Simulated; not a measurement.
# How the atoms sit in LaPtSi

LaPtSi in the tetragonal space group I4₁md, with a = 4.282 Å and c = 14.637 Å. This is the relaxed structure, by PBE.

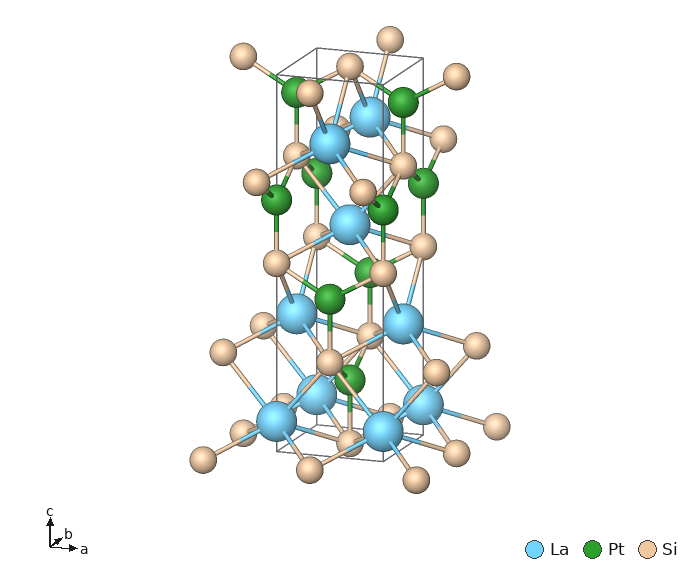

The frame is the conventional cell. Atoms beyond the cell are drawn where they complete the neighbours of those inside.

Each La has six Si neighbours, 3.25–3.28 Å away, at the corners of a trigonal prism. Each Pt has three Si neighbours, 2.46 Å away, in a flat triangle. The LaSi₆ trigonal prisms share faces, edges and corners with one another. Each Si is bound to six La and three Pt. The bonds link all atoms into one three-dimensional net.

The conventional cell holds 4 formula units in 268.4 Å³, which makes a density of 8.96 g/cm³.

Measured cost: 57 s on 8 threads of Arm Neoverse V2, shared host (cell relaxation, PBE, LaSiPt, 6 atoms, k-mesh 12×12×12, cutoff 420 eV).
